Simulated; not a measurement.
# ThPb₃: phonon dispersion

ThPb₃, cubic, space group Pm3̄m (No. 221); a = 4.855 Å. Frequencies computed with PBEsol by density-functional perturbation theory on 3 × 3 × 3 wavevectors (a plane-wave cutoff of 420 eV and 9 × 9 × 9 k-points). The density of states beside it is slightly smoothed. Dots mark the points of the path between which the lines are smooth curves.

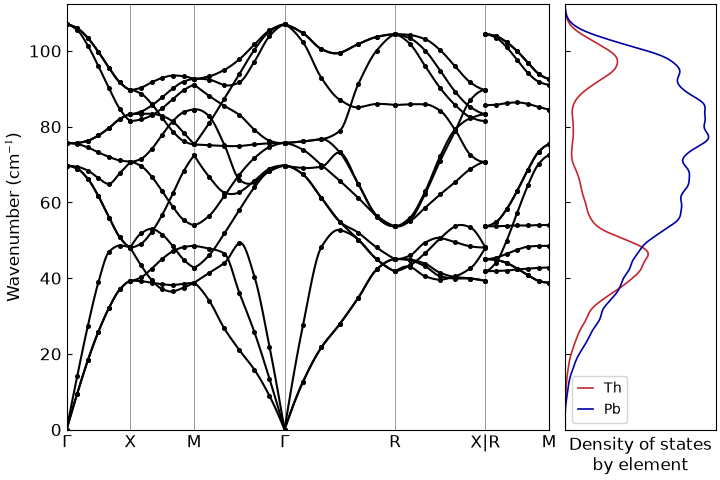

**How many atoms does the primitive cell hold, judging by the number of branches?** Four: there are 12 branches, three for each atom.

**Which of the acoustic branches coincide along a line from Γ?** Along Γ–X, for example, the two lowest branches coincide: they are the transverse acoustic pair, which reaches 39.3 cm⁻¹ at X.

**What do the slopes of the acoustic branches at Γ tell?** The slopes of the acoustic branches next to Γ give speeds of sound towards X of 1.7 km/s for the two transverse waves and 2.5 km/s for the longitudinal one.

**What is the highest frequency on the path, in cm⁻¹ and in THz?** 107 cm⁻¹, which is 3.21 THz.

Run time: 44 s on 1 × NVIDIA GB200 (shared by up to 2 runs) with 16 threads of Arm Neoverse V2, shared host (DFPT phonons and electron-phonon coupling, PBEsol, ThPb3, 4 atoms, k-mesh 9×9×9, cutoff 420 eV, q-mesh 3×3×3, dense mesh 12×12×12).
